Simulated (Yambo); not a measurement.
# Excitons in the absorption of LiF

Griceite (LiF) in the cubic space group Fm3̄m, with a = 4.028 Å. Yambo solved the Bethe–Salpeter equation on PBE bands, whose empty ones were raised by 4.06 eV, with 3 filled and 4 empty bands. The dashed curve leaves the interaction of electron and hole out. All lines were widened by a Gaussian of 0.56 eV.

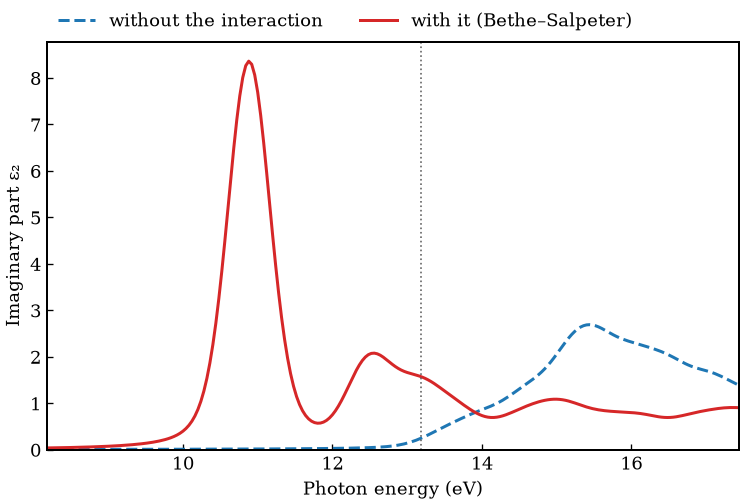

The dotted line marks the smallest vertical gap on the mesh, 13.18 eV. The run's lowest bright exciton lies at 10.89 eV, 2.29 eV below that gap: an electron and a hole bound to each other. The interaction adds strength to the first part of the spectrum.

On a mesh of 12 × 12 × 12 k-points a binding energy isn't settled, but the trend is clear. All energies rest on the gap that was put in, which can be off by over 1 eV. Only the bands nearest the gap take part, so both curves lack strength, most of all at high energy.

Values given without a source come from calculations.

Cost of the run (Yambo, BSE, from stored screening, PBE, LiF, 2 atoms, k-mesh 12×12×12, cutoff 72 Ry, 4 empty bands): 5.2 min of wall time on 4 MPI ranks of Arm Neoverse V1, shared host. The earlier runs whose files it reads are not counted.
